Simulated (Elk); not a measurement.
# Electronic density of states of LaMnSi₂, spin by spin

LaMnSi₂, orthorhombic, space group Cmcm (No. 63), a = 4.191 Å, b = 17.680 Å and c = 4.073 Å. Calculated in Elk with the PBE functional (8 × 8 × 8 k-points). Zero is the Fermi level. The minority spin is drawn to the left.

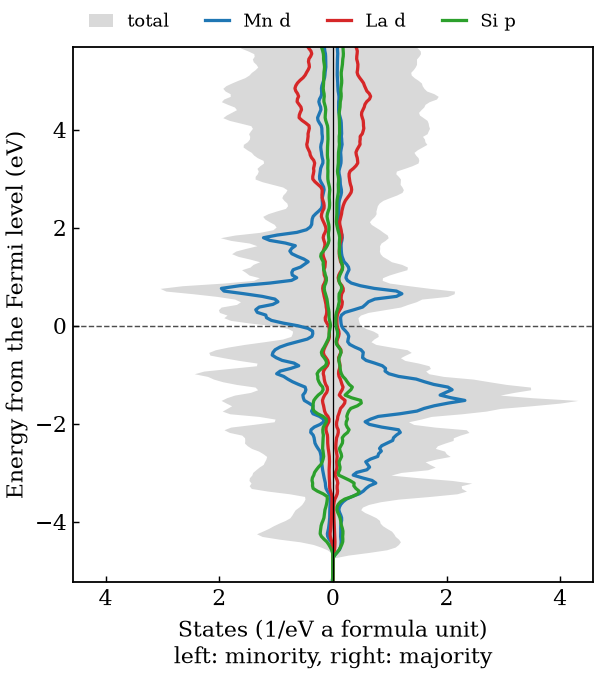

The two spins differ by 1.77 electrons a formula unit: a spin moment of 1.77 μB. At the Fermi level the majority spin has 0.49 and the minority spin 1.0 states per eV and formula unit, 2.1 times as many in the minority spin. The Mn d states of the majority spin lie lower: their centre is at −1.0 eV, that of the minority spin at 0.5 eV, a splitting by exchange of 1.5 eV. Of the few simple magnetic orders tried, parallel moments have the lowest energy. That alone doesn't make LaMnSi₂ a ferromagnet, since spirals and orders with longer periods weren't among them. The curves by orbital count only what lies inside spheres round the atoms.

Measured cost: 2.9 min on 16 threads of Arm Neoverse V2, shared host (Elk, PBE, LAPW, spin-polarised, LaMnSi2, 8 atoms, k-mesh 8×8×8).
